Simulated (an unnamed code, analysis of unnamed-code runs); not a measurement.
# Li2ZnCl4 (Fd-3m): La_Li, q = +1, part 2 of 2

Wanted: the geometry of La_Li at charge +1 in Li2ZnCl4 (Fd-3m), and the states that it brings. We take a cell of 56 host atoms with 1 Li taken out and 1 La put in.

unnamed code; plane-wave PAW DFT, PBEsol; relaxation and single points of a defect supercell at fixed charge in a uniform background.

So far: Set-up; Relaxing the atoms, PBEsol.

### Step 2. Relaxing the atoms, PBEsol (continued)

Level of this step: plane-wave PAW DFT, PBEsol; relaxation of all atoms of a defect supercell at fixed charge in a uniform background; PAW set soft_1 (unnamed code).

Step by step:

| step | energy less that of the first step (eV) | largest force component (eV/Å) |
| --- | --- | --- |
| 1 | 0.0000 | 3.5429 |
| 2 | -1.9282 | 0.6456 |
| 3 | -2.3621 | 0.2652 |
| 4 | -2.4560 | 0.0505 |
| 5 | -2.4656 | 0.0107 |
| 6 | -2.4659 | 0.0027 |

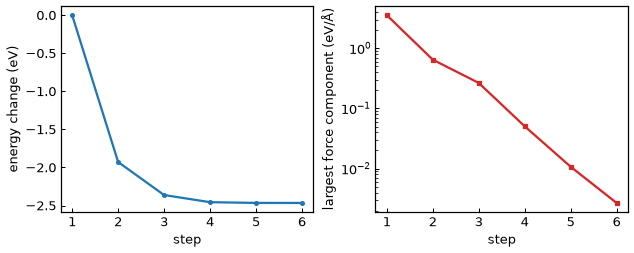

Energy and largest force along the relaxation.

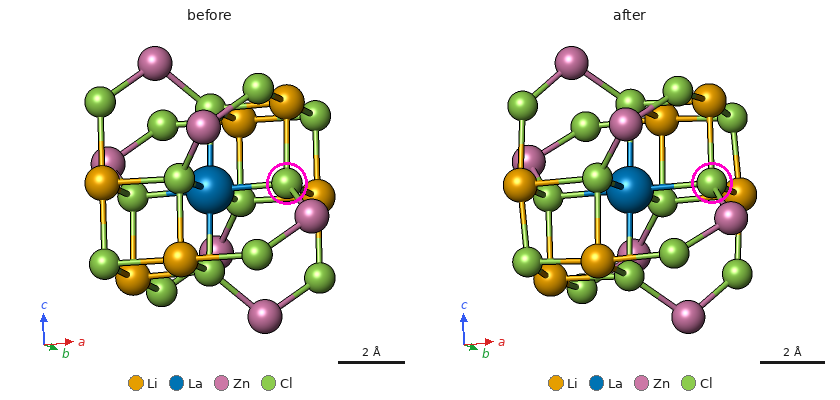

Before and after: the atoms that start within 5 Å of the centre. Cl40, which moves most, is ringed if it is among them.

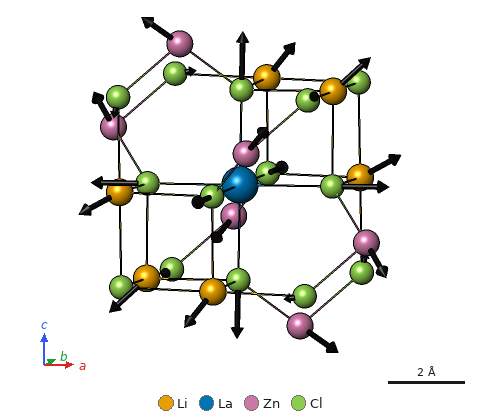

Displacements in the relaxation from the typed sites near the centre, exaggerated, the mean shift taken out; the longest in the cell stands for 0.23 Å.

The atoms that moved most (Å, from the sites as typed, ahead of the random displacement, the mean shift of all atoms taken out):

| atom | dx | dy | dz | length |
| --- | --- | --- | --- | --- |
| Cl40 | 0.230 | 0.004 | 0.004 | 0.230 |
| Cl56 | -0.004 | -0.004 | -0.230 | 0.230 |
| Cl44 | 0.004 | 0.230 | 0.004 | 0.230 |
| Cl51 | -0.005 | -0.229 | -0.004 | 0.229 |
| Cl26 | -0.229 | -0.004 | -0.004 | 0.229 |
| Cl48 | 0.004 | 0.004 | 0.229 | 0.229 |
| Zn19 | -0.116 | 0.110 | -0.116 | 0.198 |
| Zn24 | 0.116 | 0.116 | -0.110 | 0.197 |

The largest force component ends at 0.0027 eV/Å, within the tolerance of 0.01 eV/Å. The energy fell by 2.47 eV, counted from the randomly displaced start.

Neighbours of La12 at the end:

| atom | distance (Å) |
| --- | --- |
| Cl44 | 2.754 |
| Cl56 | 2.754 |
| Cl40 | 2.754 |
| Cl51 | 2.754 |
| Cl48 | 2.754 |
| Cl26 | 2.754 |
| Li4 | 3.790 |
| Li16 | 3.790 |
| Li15 | 3.790 |
| Li8 | 3.790 |
| Li1 | 3.790 |
| Li6 | 3.791 |

### Step 3. Single point on the relaxed structure

This run also reports how far each state near the gap is spread, and the spin density at the nuclei.

File qp1_M1.point/input.yaml:

```yaml
crystal:
  checkpoint: "../qp1_M1.relax_smeared.run"
  host: checkpoint
total_charge: 1
basis:
  ecutwfc: 420
  xc_grid: 2
hamiltonian:
  xc: pbesol
  pseudopotentials: { kind: paw, paw: { folder: soft_1 }, xc_functional: pbe }
kpoints:
  mp_grid: { grid: [1, 1, 1] }
magnetization:
  spin_polarized: true
  initial_magnetization: 1
  spin_locking: { lock_magnetization: hard }
scf:
  occupations: { method: fermi_dirac, width: 0.01 }
  max_iter: 80
output:
  forces: true
  eigenvalues: true
  charged_corrections:
    epsilon: 3.24
    static_epsilon: 8.04
    defect_position: [0.625, 0.625, 0.625]
  eigenstates: { localisation: true }
  populations: true
  efg: {}
  band_densities: [{ bands: [v1, v1] }, { bands: [c1, c1] }]
  write_density: true
  write_potential: true
  volumetric_format: npy
  elf: true
checkpoint:
  read: "../qp1_M1.relax_smeared.run"
  write: "../qp1_M1.point.run"
  compress: false
  write_wavefunctions: false
  write_every: 100000
```

Started as:

```console
> dft run input.yaml --threads 4 --pin off --max-ram 7536MiB --backend cpu --events-out ev --progress --plain --runs-dir out
```

Numbers of over 12 decimals in the logs are rounded to 6 here.

Output:

```text
[...]
crystal.checkpoint: the structure is that of <dir>, a `relax` run, at its step 6: its result, under pbesol at a charge of 1 e; 56 atoms read, 0 with a starting moment; crystal.structure_sha256 for this input is
La: projections on atomic orbitals take those of the free atom [Kr 4d10] 4f0 5s2 5p6 5d1 6s2, of charge +0.00 (hamiltonian.pseudopotentials.projection_atoms); the dataset's partial waves leave at most 1.9e-5 of an orbital's norm unspanned inside its sphere
La: output.efg is read without spin–orbit coupling, which moves field gradients at and beside such atoms by some per cent and up to a factor of two; PAW files take it under magnetization.noncollinear and magnetization.spin_orbit
[...]
Crystal: 56 atoms, lattice volume = 1071.315 Å³
Basis set: ecut = 420 eV, 20863 PW (Γ), exchange–correlation on 144×144×144 points (8 copies of the dense FFT grid, shifted against one another)
Bands: 244, of which v1, the nominal top of the filled ones, is band 188 counted from 1 (187 counted from 0)
Symmetry: 1 space group operations
[...]
k-points: 1
[...]
Stability of the state it starts from, as read at its close in the collinear treatment: not read negative (Ritz values of 1 − χ₀K, real part plus size of imaginary part, from 1.1 to 1.4, by its mixing steps under no symmetry); [...]
Starting moments: Σ|m| = 1 μB on 56 of 56 sites; this step starts from the density that it was given
[...]
SCF iter   1: F=—  HF=-69490.043997 eV  |F-HF|=—  |Δ(HF+E_count)|=         —  Δρ=8.24e-7 (↑8.14e-7 ↓8.24e-7)  dr2=4.10e-8  dr2_m=1.40e-10  M=1.000 μB ∫|m|=1.096 μB  β_m=0.30  ethr=3.45e-11  ⟨swp⟩=4.0  Hψ=1209  notcnv=0
[...]
spin=Collinear: Resta preconditioning applied to the charge; magnetization (m = ρ↑ − ρ↓) channel mixes plain (no charge-response kernel on spin).
SCF iter   2: F=-69490.043997 eV  HF=-69490.043997 eV  |F-HF|=7.49e-9  |Δ(HF+E_count)|=   5.84e-9  Δρ=6.41e-7 (↑6.38e-7 ↓6.41e-7)  dr2=2.66e-8  dr2_m=8.20e-11  M=1.000 μB ∫|m|=1.096 μB  ethr=1.09e-11  ⟨swp⟩=7.0  Hψ=2396  notcnv=0
SCF 1 converged in 2 iterations: F = -69490.043997 eV  dr2 = 2.66e-8
[...]
SCF converged after 2 iterations
[...]
Magnetization: 1.0000 μB (188.0000 up, 187.0000 down)
Absolute magnetization: 1.1052 μB (∫|ρ↑−ρ↓|, with the PAW one-centre terms)
[...]
Per-site moments (μB) at R_I (Å): [(0.00207205, 0.992756), (0.00156899, 1.027066), (0.00156902, 1.027148), [... 53 left out ...]
Free energy (F): -69490.043997 eV
[...]
Internal energy: -69490.043997 eV  (E = F + TS)
E sigma→0 (E₀):  -69490.043997 eV
Entropy (-TS):   -0.000000 eV (-0.000 meV/atom)
Fermi energy:    6.502630 (↑ 6.564275, ↓ 4.604846) eV
[...]
--- Forces (eV/Å), atoms counted from 1 ---
  atom   1  Li    -0.00032678     0.00034692    -0.00128604
  atom   2  Li     0.00064639     0.00040087     0.00021140
  [... 1 atom left out ...]
  atom   4  Li     0.00017646    -0.00050462     0.00099649
  [... 1 atom left out ...]
  atom   6  Li     0.00001754    -0.00041780     0.00087595
  [... 5 atoms left out ...]
  atom  12  La    -0.00070122     0.00030273    -0.00003493
  [... 3 atoms left out ...]
  atom  16  Li     0.00136948    -0.00033115     0.00038186
  [... 9 atoms left out ...]
  atom  26  Cl     0.00098522    -0.00034485    -0.00032592
  [... 13 atoms left out ...]
  atom  40  Cl    -0.00136234     0.00053051     0.00032496
  [... 3 atoms left out ...]
  atom  44  Cl     0.00020775    -0.00023378     0.00034327
  [... 3 atoms left out ...]
  atom  48  Cl     0.00016578     0.00108762    -0.00061000
  [... 2 atoms left out ...]
  atom  51  Cl    -0.00000078     0.00001108    -0.00071752
  [... 4 atoms left out ...]
  atom  56  Cl    -0.00025838    -0.00075092     0.00078790
  max |Σ_I F_I| component: 2.04e-5 eV/Å
--- PAW observables at the nuclei: V_zz in 10²¹ V/m², potentials from the cell's mean, atoms counted from 1 ---
  [... 6 lines on atoms farther from the defect left out ...]
  atom   4  Li V_zz =    +0.051352   η = 0.2035   by run symmetry: allowed
            electrostatic potential = -166.283153 V   contact ρ = 92.888703 e/Å³   contact ρ_s (e/Å³): all electrons +0.020653, valence +0.020180
  [... 2 lines on atoms farther from the defect left out ...]
  atom   6  Li V_zz =    +0.051314   η = 0.2037   by run symmetry: allowed
[...]
atom  12  La V_zz =    -1.795109   η = 0.0072   by run symmetry: allowed
[...]
atom  16  Li V_zz =    +0.051348   η = 0.2017   by run symmetry: allowed
[...]
atom  26  Cl V_zz =    +9.537528   η = 0.0604   by run symmetry: allowed
[...]
atom  40  Cl V_zz =    +9.536326   η = 0.0602   by run symmetry: allowed
[...]
atom  44  Cl V_zz =    +9.529531   η = 0.0597   by run symmetry: allowed
[...]
atom  48  Cl V_zz =    +9.540081   η = 0.0601   by run symmetry: allowed
[...]
atom  51  Cl V_zz =    +9.534827   η = 0.0597   by run symmetry: allowed
[...]
atom  56  Cl V_zz =    +9.536132   η = 0.0604   by run symmetry: allowed
[...]
--- Charged-cell corrections in eV (Makov–Payne, q = +1.000 e, ε = 3.240 of the electrons, 8.040 with the ions) ---
[...]
E_corr1          = +0.616182  (monopole, q²α_M/2εL)
  F Makov-Payne    = n/a  (the rows are of the electrons' constant alone; dft place-levels tells what screens the charge)
[...]
--- Band table (eV) ---
[...]
--- Löwdin populations: 56 sites ---
  site symbol       q [e]    m [muB]
     0     Li      2.3500     0.0064
     1     Li      2.3513     0.0056
  [... 1 atom left out ...]
     3     Li      2.3500     0.0064
  [... 1 atom left out ...]
     5     Li      2.3500     0.0064
  [... 5 atoms left out ...]
    11     La     10.5077     0.3433
  [... 3 atoms left out ...]
    15     Li      2.3500     0.0064
  [... 9 atoms left out ...]
    25     Cl      7.3939     0.0005
  [... 13 atoms left out ...]
    39     Cl      7.3938     0.0005
  [... 3 atoms left out ...]
    43     Cl      7.3938     0.0005
  [... 3 atoms left out ...]
    47     Cl      7.3938     0.0005
  [... 2 atoms left out ...]
    50     Cl      7.3938     0.0005
  [... 4 atoms left out ...]
    55     Cl      7.3938     0.0005
  spilling = 0.006519 (of n_electrons = 375.000000)
--- Band densities, each state counted as filled ---
  window                                       electrons  max residual (eV)  cut levels
  bands: [v1, v1]                    1.000000 + 1.000000             1.6e-5           0
  bands: [c1, c1]                    1.000000 + 1.000000             2.4e-5           0
```

It took 19 s on 4 threads of Arm Neoverse V1, shared host; peak memory 1.7 GiB.

From eigenstates.tsv, first k-point; energies on the run's zero. The participation number counts the atoms that a state is spread over, of 56; bands count from 0.

| spin | band | energy (eV) | occupation | participation | largest share on | share |
| --- | --- | --- | --- | --- | --- | --- |
| down | 181 | 2.415 | 1.00 | 20.9 | Cl37 | 0.05 |
| down | 182 | 2.449 | 1.00 | 11.4 | Cl25 | 0.14 |
| down | 183 | 2.449 | 1.00 | 11.4 | Cl42 | 0.17 |
| down | 184 | 2.576 | 1.00 | 34.7 | Cl36 | 0.04 |
| down | 185 | 2.576 | 1.00 | 34.7 | Cl30 | 0.05 |
| down | 186 | 2.600 | 1.00 | 33.9 | Cl39 | 0.04 |
| down | 187 | 6.608 | 0.00 | 28.7 | La12 | 0.11 |
| down | 188 | 6.852 | 0.00 | 9.5 | La12 | 0.30 |
| down | 189 | 7.037 | 0.00 | 1.1 | La12 | 0.94 |
| down | 190 | 7.043 | 0.00 | 1.1 | La12 | 0.96 |
| down | 191 | 7.045 | 0.00 | 1.1 | La12 | 0.93 |
| up | 182 | 2.445 | 1.00 | 11.4 | Cl25 | 0.14 |
| up | 183 | 2.445 | 1.00 | 11.4 | Cl42 | 0.17 |
| up | 184 | 2.571 | 1.00 | 34.7 | Cl36 | 0.04 |
| up | 185 | 2.571 | 1.00 | 34.7 | Cl30 | 0.05 |
| up | 186 | 2.594 | 1.00 | 33.9 | Cl39 | 0.04 |
| up | 187 | 6.397 | 1.00 | 17.9 | La12 | 0.19 |
| up | 188 | 6.731 | 0.00 | 7.5 | La12 | 0.35 |
| up | 189 | 6.984 | 0.00 | 1.2 | La12 | 0.93 |
| up | 190 | 6.984 | 0.00 | 1.2 | La12 | 0.93 |
| up | 191 | 6.996 | 0.00 | 1.2 | La12 | 0.92 |
| up | 192 | 7.009 | 0.00 | 1.1 | La12 | 0.96 |

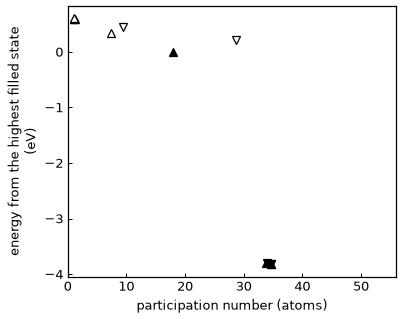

States next to the filling edge at the first k-point: energy against spread. Filled marks are occupied, open marks empty; triangles up and down are the spins.

Under PBEsol at the zone centre alone, the highest filled state is spin up, spread over 18 of 56 atoms, and the lowest empty one, 0.21 eV above it, is spin down, spread over 29 of 56 atoms.

Löwdin populations of the atoms near the centre, and their excess over far atoms of the same element, which can also hold differences between inequivalent host sites (the log counts sites from 0):

| atom | distance from the centre (Å) | electrons | excess |
| --- | --- | --- | --- |
| La12 | 0.01 | 10.508 | - |
| Cl26 | 2.75 | 7.394 | -0.195 |
| Cl44 | 2.75 | 7.394 | -0.196 |
| Cl56 | 2.75 | 7.394 | -0.196 |
| Cl48 | 2.76 | 7.394 | -0.196 |
| Cl51 | 2.76 | 7.394 | -0.196 |
| Cl40 | 2.76 | 7.394 | -0.196 |
| Li6 | 3.78 | 2.350 | -0.002 |

The largest moments in the atoms' spheres: La12 0.10, Zn20 0.02, Zn18 0.02, Zn19 0.02, Zn23 0.02, Zn22 0.02 μB.

Isotropic hyperfine couplings from the contact spin densities (Fermi contact term with core polarisation, no dipolar part), the largest:

| atom | isotope | distance from the centre (Å) | contact spin density (e/Å³) | A (MHz) |
| --- | --- | --- | --- | --- |
| Zn20 | 67Zn | 4.42 | 3.71 | 154.0 |
| Zn18 | 67Zn | 4.42 | 3.70 | 153.8 |
| Zn19 | 67Zn | 4.40 | 3.70 | 153.8 |
| Zn23 | 67Zn | 4.42 | 3.70 | 153.7 |
| Zn22 | 67Zn | 4.41 | 3.70 | 153.7 |
| Zn24 | 67Zn | 4.41 | 3.70 | 153.6 |
| Zn17 | 67Zn | 6.68 | 2.32 | 96.4 |
| Zn21 | 67Zn | 6.67 | 2.32 | 96.2 |
| Cl48 | 35Cl | 2.76 | 0.499 | 32.4 |
| Cl40 | 35Cl | 2.76 | 0.499 | 32.4 |

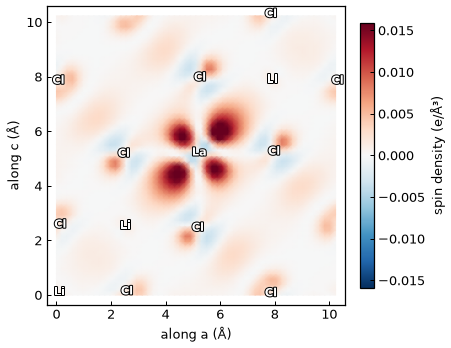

Spin density in the ac plane at fractional y = 0.625, through the centre, with atoms of Li and La and Cl within 0.45 Å of it.

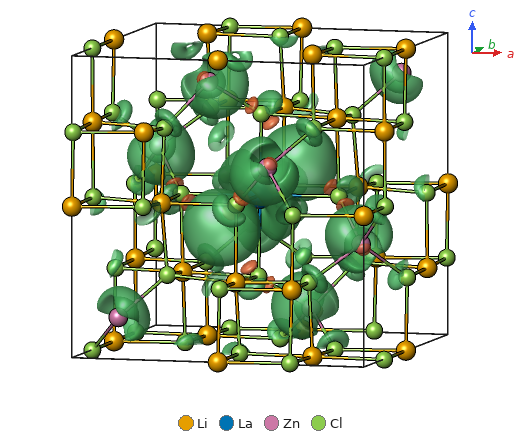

Surfaces of spin density = ±0.0036 e/Å³, which hold about 50 % of the integral of its size. The two colours are the two signs. Bonds to atoms that aren't drawn are left out.

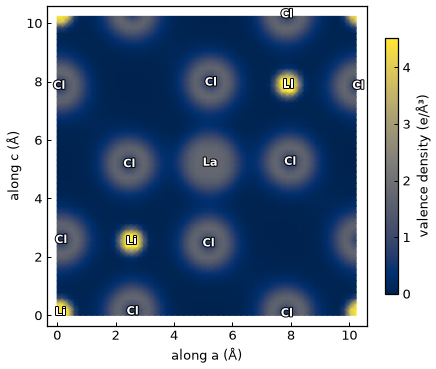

Valence density in the ac plane at fractional y = 0.625, through the centre, with atoms of Li and La and Cl within 0.45 Å of it. It is the smooth field of the valence electrons, not physical close to the nuclei.

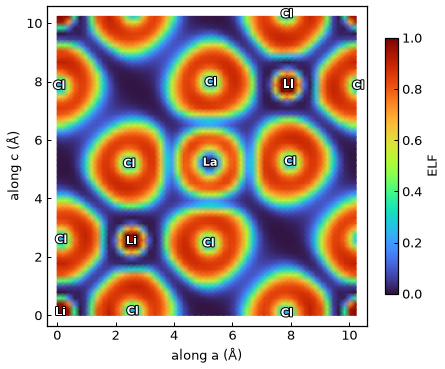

ELF in the ac plane at fractional y = 0.625, through the centre, with atoms of Li and La and Cl within 0.45 Å of it. It is the smooth field of the valence electrons, not physical close to the nuclei.

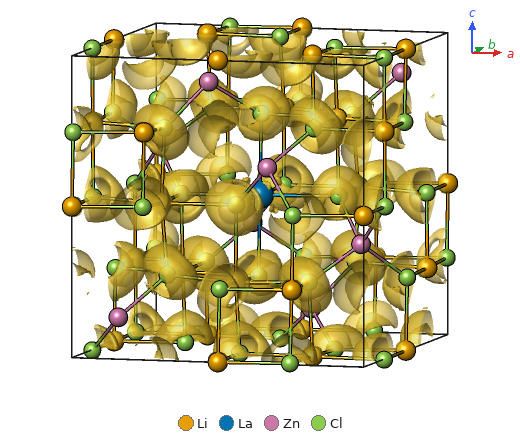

Surface of ELF = 0.85. Bonds to atoms that aren't drawn are left out.

From the caveats of place-levels on the PBEsol run of this state at the zone centre alone, each cut to its opening words:

- charge +1 (1 μB): it parts from the run at its places by a charge that spreads by about 3.5 Å along one vector (1.8 Å or more is wide), by its potential at epsilon 3.24, taken [...]
- charge +1 (1 μB): its only k-point is the zone centre, where a defect's energies can be off by tenths of an eV or more
- charge +1 (1 μB): its alignment with the host at atomic sites is doubtful: the mean over the far sites moves by -0.0661 eV from their farther parts to their nearer, more than [...]
- charge +1 (1 μB): flagged: stability check not made

### Step 4. Summary of results

| Property | Result |
| --- | --- |
| charge | +1 |
| total moment | 1.00 μB, locked in the input |
| energy gained in the first finished relaxation of this state as set up | 2.47 eV, from the randomly displaced start |
| largest displacement from the ideal sites | 0.23 Å |
| neighbours of La12 | Cl 2.75, Cl 2.75, Cl 2.75, Cl 2.75, Cl 2.75, Cl 2.75 Å |
| move of La12 off its site | 0.00 Å |
| highest filled state at the first k-point | spin up, spread over 18 of 56 atoms |
| lowest empty state at the first k-point | 0.21 eV above it, spin down, spread over 29 of 56 atoms |

What this shows: At charge +1 the cell relaxes by 2.47 eV from its start (a figure that depends in part on that start) in its first finished relaxation; after the last one (PBEsol) atoms stand up to 0.23 Å from the ideal sites; at the first k-point the highest filled state is spread over 18 of 56 atoms and the lowest empty one lies 0.21 eV above it. place-levels (PBEsol) holds charge +1 at 1 μB, and puts (+2/+1) at 3.20 eV above the valence top, with a gap of 4.19 eV. The energy fell by 2.466 eV from the randomly displaced start; against the sites as typed, Cl40 ends farthest off, by 0.23 Å, once the mean shift is taken out. Against a neutral run at the same places, place-levels reads the difference in charge as wide (3.50 Å where it is widest against the cell, wide from 1.77 Å); the carrier so read can be that of either run. Under PBEsol the spin or a carrier reads as spread out; as far as it is, those hyperfine couplings shrink as the cell grows and aren't those of a centre alone. What this leaves open: sampling at the zone centre alone can move energies of charged and open-shell states by tenths of an eV or more in cells of this size; PBEsol makes the gap too small and tends to spread out bound carriers; spin–orbit coupling, which can matter with heavy atoms, is left out.

[Logs are printed without paths, hosts, clocks, repeated set-up lines and the standing remarks that a program may print on its own settings, such as how far it seeks lower states.]

[Hosts, paths, dates, database ids (printed as entryN), source tags and the programs' standing remarks are cut or masked in the printed files.]

[A defect's name tells the site on which it was built; relaxed atoms can leave that site.]

[For some hosts the program warned that the k-mesh of the response run may be too coarse for force constants and the static dielectric constant; such warnings are not shown here.]
